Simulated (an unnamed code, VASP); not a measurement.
**MgSe: VASP beside the unnamed code**

One calculation is typed for both programs; each brings its own data sets and cutoff. How far apart do they land? The cell comes out of the VASP series on this material, whose earlier steps may have relaxed, scaled or displaced it; both programs get it as it stands.

Main program and level: unnamed code; plane waves, with VASP 6.6.1 beside it; relaxation of cell and atoms at LDA.

## Step 1: The starting structure

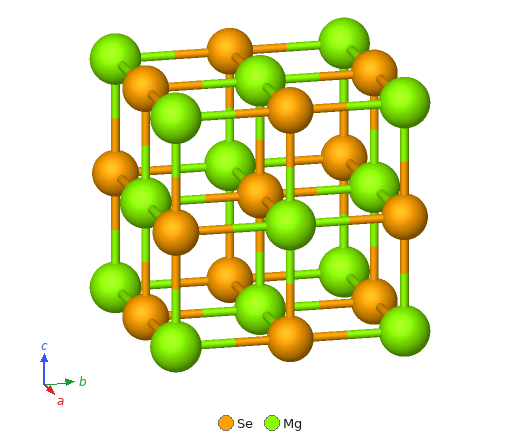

The cell as given, slightly off an axis (selenium orange, magnesium green). This picture shows the conventional cell, with its axes. Some periodic images of atoms are drawn too.

## Step 2: unnamed code: relaxation of cell and atoms, LDA

The unnamed code runs on its default PAW (the set named soft_2) files.

The relaxed volume is the usual yardstick between codes: its relative difference is about their pressure difference at one cell divided by the bulk modulus.

The input, input.yaml:

```yaml
crystal:
  lattice:
    - [0.0, 2.691695591, 2.691695591]
    - [2.691695591, 0.0, 2.691695591]
    - [2.691695591, 2.691695591, 0.0]
  atoms:
    - { symbol: Se, position: [0.5, 0.5, 0.5] }
    - { symbol: Mg, position: [0.0, 0.0, 0.0] }
hamiltonian:
  xc: lda
  pseudopotentials: { kind: paw }
kpoints:
  mp_grid: { grid: [8, 8, 8] }
scf:
  occupations: { method: gaussian, width: 0.03 }
relax:
  f_tol: 0.01
  max_steps: 60
  cell: { stress_tol: 0.05 }
output:
  forces: true
  stress: true
```

Started as:

```sh
$ dft run input.yaml --threads 4 --pin off --max-ram 9216MiB --backend cpu --events-out ev --progress --plain --runs-dir out
```

Numbers of over 12 decimals in the logs are rounded to 6 here.

The program printed:

```text
Engine: dft, aarch64-unknown-linux-gnu
Pseudopotentials: kind: paw
Pseudopotential: Se, paw, valence charge 16, recommended cutoff 420 eV (normal), Se.paw
Pseudopotential: Mg, paw, valence charge 10, recommended cutoff 420 eV (normal), Mg.paw
Functional definition: SPW92
  exchange = slater_x
  correlation = pw_c
Crystal: 2 atoms, lattice volume = 39.004 Å³
Basis set: ecut = 420 eV, 749 PW (Γ)
Bands: 17, of which v1, the nominal top of the filled ones, is band 13 counted from 1 (12 counted from 0)
Symmetry: 48 space group operations
Space group: Fm-3m (ITA 225), of the structure as read, at distance tolerance 3.4e-5 Å
k-points: 29 of 512
Non-local potential: Se, projectors of the file, l = 0: 2, l = 1: 2, l = 2: 3, l = 3: 1
Non-local potential: Mg, projectors of the file, l = 0: 3, l = 1: 2, l = 2: 1
PAW form: soft (Blöchl's): semilocal exchange-correlation on the pseudo side does not see the compensation charge
PAW frozen core: Se, regenerated for the run's functional, and the local potential with it (the file was generated under x = pbe(κ = 0.804, μ = 0.219515), c = pbe(β = 0.066725))
PAW frozen core: Mg, regenerated for the run's functional, and the local potential with it (the file was generated under x = pbe(κ = 0.804, μ = 0.219515), c = pbe(β = 0.066725))
PAW one-centre angular grid: Se, 590 points (default); XC on 64 Gauss nodes
PAW one-centre angular grid: Mg, 110 points (default); XC on 64 Gauss nodes
Initial density: superposition of atomic densities (neutral atoms: chi_scale 0, normalization atom), corrected by the library's trained network
Initial wavefunctions: pseudopotential atomic-orbital guess
Functional: x = slater, c = lda
SCF iter   1: F=—  HF=-7287.452018 eV  |F-HF|=—  |Δ(HF+E_count)|=         —  Δρ=6.16e-3  dr2=5.33e-3  ethr=1.77e-3  ⟨swp⟩=5.9  Hψ=2370  notcnv=0
preconditioner: auto → none  [insulator: Δε(μ)=1.723 eV  Ē_g=11.424 eV  σ=0.030 eV  W_gap=1.00  n_scr=14 (ndim 8)  ℏωp=16.8 eV  f_vac=0.000  D(μ)=0.00/eV (n_scr^D=0)  ε∞_Penn≈3.2]
SCF iter   2: F=—  HF=-7287.447645 eV  |F-HF|=—  |Δ(HF+E_count)|=   4.37e-3  Δρ=2.32e-3  dr2=1.06e-3  ethr=2.05e-5  ⟨swp⟩=2.0  Hψ=1203  notcnv=0
SCF iter   3: F=—  HF=-7287.447261 eV  |F-HF|=—  |Δ(HF+E_count)|=   3.84e-4  Δρ=5.70e-4  dr2=7.71e-5  ethr=4.06e-6  ⟨swp⟩=2.0  Hψ=858  notcnv=0
SCF iter   4: F=—  HF=-7287.447234 eV  |F-HF|=—  |Δ(HF+E_count)|=   2.71e-5  Δρ=1.26e-4  dr2=4.09e-6  ethr=2.97e-7  ⟨swp⟩=2.0  Hψ=841  notcnv=0
iter 5 did not close the SCF: its close was put off for the readings that it lacked (scf_convergence_deferred on its scf_iter line)
SCF iter   5: F=-7287.447233 eV  HF=-7287.447233 eV  |F-HF|=1.88e-8  |Δ(HF+E_count)|=   1.36e-6  Δρ=1.85e-5  dr2=9.65e-8  ethr=1.57e-8  ⟨swp⟩=2.0  Hψ=832  notcnv=0
SCF iter   6: F=-7287.447233 eV  HF=-7287.447233 eV  |F-HF|=4.18e-10  |Δ(HF+E_count)|=   4.79e-9  Δρ=3.45e-6  dr2=3.67e-9  ethr=3.71e-10  ⟨swp⟩=3.0  Hψ=1618  notcnv=0
SCF 1 converged in 6 iterations: F = -7287.447233 eV  dr2 = 3.67e-9
  greatest PAW one-centre occupation: 1.000 electrons in one spin orbital (limit 2), on the Mg atom at site 1 (counted from 0), in its partial waves of l = 0
relax step   1: F+E_penalty+E_count = -7287.44723255 eV  Δ(F+E_penalty+E_count) = +0.000e0 eV  max|allowed force component| = 7.535e-30 eV/Å  Δτ_max = 0.0000 Å  P = +0.313 GPa  Ω = 39.004 Å³  (6 SCF iters, dr2 threshold 1.00e-7 eV, accepted)
[...]
relax step   2: F+E_penalty+E_count = -7287.44737264 eV  Δ(F+E_penalty+E_count) = -1.401e-4 eV  max|allowed force component| = 2.104e-30 eV/Å  Δτ_max = 0.0000 Å  P = -0.043 GPa  Ω = 39.204 Å³  energy of the carried Pulay correction = -2.702e-5 eV  (3 SCF iters, dr2 threshold 2.00e-7 eV, accepted)
[...]
relax step   3: F+E_penalty+E_count = -7287.44739481 eV  Δ(F+E_penalty+E_count) = -2.218e-5 eV  max|allowed force component| = 4.725e-30 eV/Å  Δτ_max = 0.0000 Å  P = -0.043 GPa  Ω = 39.204 Å³  stress off target by 4.32e-2 GPa  SCF on the basis re-selected at this cell (its energy is not comparable with the rows above)  (5 SCF iters)
basis re-selected at this cell: Δ(F+E_penalty+E_count) = -2.218e-5 eV, ΔP = +0.000 GPa vs the last step (what re-selecting the basis moved, of the pressure what is left beyond the Pulay correction that the steps carried, after the strain that the cell walked since its last selection, with what the two solves' SCF thresholds leave and, on support functions, any second-order correction that the steps lacked; it is no m [...]
SCF converged after 5 iterations
Free energy (F): -7287.447395 eV
Harris-Foulkes:  -7287.447395 eV  (|F-HF|=1.82e-12)
Internal energy: -7287.447395 eV  (E = F + TS)
E sigma→0 (E₀):  -7287.447395 eV
Fermi energy:    8.788959 eV
--- Per-component energies (eV) ---
  E_band       = -697.328675
  E_kinetic    = 198.670609
  E_local      = -3785.736320  (includes V_loc(G=0)·N_el)
  E_nonlocal   = -494.174888
  E_hartree    = 1668.406222
  E_xc         = -134.422525
  E_vxc        = -138.579605  (∫ρ·V_xc dr)
  E_paw        = -2097.751092  (= ΣΔE_a)
  E_vpaw       = 185.679719  (= ΣTr[D̂ρ^β])
  E_aug_tail   = -0.000624  (compensation charges beyond the density's cutoff)
  E_ewald      = -2644.806618
  E_core_change = 2.367842  (= ΣΔE_core)
  E_smearing   = -0.000000  (= −TS)
  E_closure    = -0.000000  (closes the sum)
  Σ components = -7287.447395   (vs F -7287.447395, Δ=0.00e0)
--- Forces (eV/Å), atoms counted from 1 ---
  atom   1  Se     0.00000000    -0.00000000    -0.00000000
  atom   2  Mg    -0.00000000     0.00000000     0.00000000
  max |Σ_I F_I| component: 8.43e-30 eV/Å
--- Stress (GPa, compression-positive) ---
       -0.043173      -0.000000      -0.000000
       -0.000000      -0.043173      -0.000000
       -0.000000      -0.000000      -0.043173
  P = ⅓ Tr σ = -0.0432 GPa (-0.432 kbar)
--- Relaxed structure (2 steps of the walk, 2 accepted, 1 SCFs on fresh bases) ---
  F+E_penalty+E_count = -7287.44739481 eV   max|allowed force component| = 4.725e-30 eV/Å   (the final SCF, on the basis selected at the relaxed cell)
  cell:  # Å, volume = 39.2038 Å³
    - [0, 2.696286, 2.696286]
    - [2.696286, 0, 2.696286]
    - [2.696286, 2.696286, 0]
  atoms:
    - { symbol: Se, position: [0.5, 0.5, 0.5] }
    - { symbol: Mg, position: [0, 0, 0] }
```

Wall time 0.99 s (4 threads of Arm Neoverse V2, shared host); peak memory 0.3 GiB; 2.9 s of CPU time.

## Step 3: VASP: relaxation of cell and atoms, LDA

The same cell, functional (in two slightly different forms), mesh and smearing now go to VASP, with its own data sets and cutoff.

Lines of VASP's logs that name or quote its potential files are left out.

The input, INCAR:

```
SYSTEM = MgSe
PREC = Accurate
ENCUT = 450
EDIFF = 1E-06
NELM = 100
ISMEAR = 0
SIGMA = 0.03
LREAL = .FALSE.
ALGO = Normal
GGA = CA
NBANDS = 10
LORBIT = 11
LWAVE = .FALSE.
LCHARG = .FALSE.
KPAR = 4
IBRION = 2
NSW = 50
ISIF = 3
EDIFFG = -0.006
```

The input, POSCAR:

```
MgSe
1.0
    0.0000000000      2.6916955910      2.6916955910
    2.6916955910      0.0000000000      2.6916955910
    2.6916955910      2.6916955910      0.0000000000
Se Mg
1 1
Direct
    0.5000000000      0.5000000000      0.5000000000
    0.0000000000      0.0000000000      0.0000000000
```

The input, KPOINTS:

```
Automatic mesh
0
Gamma
8 8 8
0 0 0
```

The projector-augmented-wave data sets are Se and Mg (LDA family, release 64).

Started as:

```sh
$ mpirun -np 4 vasp_std
```

The program printed:

```text
[banner, memory and clock lines left out]
running    4 mpi-ranks, on    1 nodes
 distrk:  each k-point on    1 cores,    4 groups
 distr:  one band on    1 cores,    1 groups

 POSCAR found type information on POSCAR SeMg
 POSCAR found :  2 types and       2 ions
 LDA part: xc-table for (Slater(with rela. corr.)+CA(PZ))
 , standard interpolation
 POSCAR, INCAR and KPOINTS ok, starting setup
 FFT: planning ... GRIDC
 FFT: planning ... GRID_SOFT
 FFT: planning ... GRID
 WAVECAR not read
 entering main loop
       N       E                     dE             d eps       ncg     rms          rms(c)
DAV:   1     0.187206888394E+02    0.18721E+02   -0.32403E+03   604   0.574E+02
DAV:   2    -0.782139737419E+01   -0.26542E+02   -0.25523E+02   774   0.938E+01
DAV:   3    -0.892625990873E+01   -0.11049E+01   -0.11036E+01   706   0.213E+01
DAV:   4    -0.893087480109E+01   -0.46149E-02   -0.46147E-02   656   0.165E+00
DAV:   5    -0.893089828275E+01   -0.23482E-04   -0.23482E-04   700   0.115E-01    0.314E+00
DAV:   6    -0.865416438512E+01    0.27673E+00   -0.50406E-01   616   0.283E+00    0.197E+00
DAV:   7    -0.860473479835E+01    0.49430E-01   -0.19825E-01   632   0.185E+00    0.954E-01
DAV:   8    -0.860134297761E+01    0.33918E-02   -0.91278E-03   646   0.508E-01    0.247E-01
DAV:   9    -0.860120279266E+01    0.14018E-03   -0.37537E-04   640   0.983E-02    0.118E-01
DAV:  10    -0.860119238900E+01    0.10404E-04   -0.12703E-04   660   0.503E-02    0.423E-02
DAV:  11    -0.860119035544E+01    0.20336E-05   -0.60136E-06   628   0.123E-02    0.832E-03
DAV:  12    -0.860119028934E+01    0.66103E-07   -0.39241E-07   342   0.348E-03
   1 F= -.86011903E+01 E0= -.86011903E+01  d E =-.860119E+01
 curvature:   0.00 expect dE= 0.000E+00 dE for cont linesearch  0.000E+00
 trial: gam= 0.00000 g(F)=  0.287E-61 g(S)=  0.643E-08 ort = 0.000E+00 (trialstep = 0.100E+01)
 search vector abs. value=  0.653E-08
 reached required accuracy - stopping structural energy minimisation
```

Parts of OUTCAR (step 3):

```text
ion  position               nearest neighbor table
   1  0.500  0.500  0.500-   2 2.69   2 2.69   2 2.69   2 2.69   2 2.69   2 2.69
   2  0.000  0.000  0.000-   1 2.69   1 2.69   1 2.69   1 2.69   1 2.69   1 2.69

  LATTYP: Found a face centered cubic cell.
 ALAT       =     5.3833911820

 Subroutine GETGRP returns: Found 48 space group operations
 (whereof 48 operations were pure point group operations)

The static configuration has the point symmetry O_h .

 Found     29 irreducible k-points:

   k-points           NKPTS =     29   k-points in BZ     NKDIM =     29   number of bands    NBANDS=     10

   dimension x,y,z NGX =    28 NGY =   28 NGZ =   28
   dimension x,y,z NGXF=    56 NGYF=   56 NGZF=   56

   ENCUT  =  450.0 eV  33.07 Ry    5.75 a.u.   6.58  6.58  6.58*2*pi/ulx,y,z

   NELECT =       8.0000    total number of electrons

 k-points in reciprocal lattice and weights: Automatic mesh
   0.00000000  0.00000000  0.00000000       0.002
   0.12500000  0.00000000  0.00000000       0.016
   0.25000000  0.00000000  0.00000000       0.016
   0.37500000  0.00000000  0.00000000       0.016
   0.50000000  0.00000000  0.00000000       0.008
   0.12500000  0.12500000  0.00000000       0.012
   0.25000000  0.12500000  0.00000000       0.047
   0.37500000  0.12500000  0.00000000       0.047
   0.50000000  0.12500000  0.00000000       0.047
[...]
-0.37500000  0.50000000  0.12500000       0.023
  -0.25000000  0.50000000  0.25000000       0.012

 average (electrostatic) potential at core
       1 -59.5569       2 -37.5970

 E-fermi :   3.6797

 k-point     1 :       0.0000    0.0000    0.0000
  band No.  band energies     occupation
      1      -9.6833      2.00000
      2       3.4992      2.00000
      3       3.4992      2.00000
      4       3.4992      2.00000
      5       6.1556      0.00000
      6      10.8437      0.00000
      7      10.8437      0.00000
      8      10.8437      0.00000
      9      13.5042      0.00000
    ...

 k-point     2 :       0.1250    0.0000    0.0000
  band No.  band energies     occupation
      1      -9.5413      2.00000
      2       2.2237      2.00000
      3       3.3898      2.00000
      4       3.3898      2.00000
      5       7.1319      0.00000
      6      10.5494      0.00000
      7      11.0861      0.00000
      8      11.0861      0.00000
      9      12.4644      0.00000
    ...

 k-point     3 :       0.2500    0.0000    0.0000
  band No.  band energies     occupation
      1      -9.1586      2.00000
      2       0.3421      2.00000
      3       3.1543      2.00000
      4       3.1543      2.00000
      5       7.6086      0.00000
      6      10.5303      0.00000
      7      10.5303      0.00000
      8      11.3643      0.00000
      9      13.0834      0.00000
    ...

  Total        0.0002981      0.0002981      0.0002981     -0.0000000      0.0000000     -0.0000000
  in kB        0.0122451      0.0122451      0.0122451     -0.0000000      0.0000000     -0.0000000
  external PRESSURE =       0.0122451 kB  Pullay stress =       0.0000000 kB

  energy-cutoff  :      450.00
  volume of cell :       39.00
      direct lattice vectors                 reciprocal lattice vectors
     0.000000000  2.691695591  2.691695591    -0.185756518  0.185756518  0.185756518
     2.691695591  0.000000000  2.691695591     0.185756518 -0.185756518  0.185756518
     2.691695591  2.691695591  0.000000000     0.185756518  0.185756518 -0.185756518

 POSITION                                       TOTAL-FORCE (eV/Angst)
 -----------------------------------------------------------------------------------
      2.69170      2.69170      2.69170         0.000000     -0.000000     -0.000000
      0.00000      0.00000      0.00000        -0.000000      0.000000      0.000000
 -----------------------------------------------------------------------------------
    total drift:                                0.000000      0.000000      0.000000

  FREE ENERGIE OF THE ION-ELECTRON SYSTEM (eV)
  ---------------------------------------------------
  free  energy   TOTEN  =        -8.6011902893 eV

  energy  without entropy=       -8.6011902893  energy(sigma->0) =       -8.60119029

 reached required accuracy - stopping structural energy minimisation

 total charge
# of ion       s       p       d       tot
------------------------------------------
    1        1.439   2.519   0.013   3.972
    2        0.151   0.136   0.038   0.325
--------------------------------------------------
tot          1.590   2.655   0.051   4.296

[... 3 further parts left out ...]
```

CONTCAR:

```
MgSe
   1.00000000000000
     0.0000000000000000    2.6916955910000002    2.6916955910000002
     2.6916955910000002    0.0000000000000000    2.6916955910000002
     2.6916955910000002    2.6916955910000002    0.0000000000000000
  Se              Mg
     1     1
Direct
     0.5000000000000000    0.5000000000000000    0.5000000000000000
     0.0000000000000000    0.0000000000000000    0.0000000000000000
```

## Step 4: Comparison

Known differences besides the PAW data sets themselves: the two LDA forms differ slightly; both relaxations stop at a tolerance, which leaves soft axes loose, and VASP keeps its plane-wave basis; the data sets hold 26 valence electrons in the unnamed code (default PAW (the set named soft_2) files) and 8 in VASP; the cutoff is 420 eV in the unnamed code and 450 eV in VASP; the unnamed code makes its cores anew for this functional, VASP keeps those of its LDA data sets; the unnamed code adds a Pulay correction to the stress that steers its cell, VASP none. Total energies have different zeros and are not compared.

Compared:

| quantity | unnamed code | VASP | difference |
| --- | --- | --- | --- |
| volume (Å³) | 39.20 | 39.00 | +0.51 % |
| edge a after relaxation, in the typed setting (Å) | 3.813 | 3.807 | +0.17 % |

The walks stopped with -0.04 GPa left in the unnamed code and 0.00 GPa in VASP; each walk ends within a tolerance, so the volume difference is uncertain by about these residues over the bulk modulus, most in soft cells.

## Step 5: Summary of results

| Quantity | Value |
| --- | --- |
| difference in volume (relaxation of cell and atoms, LDA) | 0.51 % |

In words: The difference in volume is 0.51 % (relaxation of cell and atoms, LDA), within the 1.2 % picked in this series as the mark of a large difference, as far as the stopping tolerances let one tell. Differences of this kind measure data sets and numerical settings, not the functional's error against experiment.

[Lines on the potential files, build, host, timing and source positions are cut from VASP's logs without a mark.]

[Logs are printed without paths, hosts, clocks, repeated set-up lines and the standing remarks that a program may print on its own settings, such as how far it seeks lower states.]

[Hosts, paths, dates, database ids (printed as entryN), source tags and the programs' standing remarks are cut or masked in the printed files.]
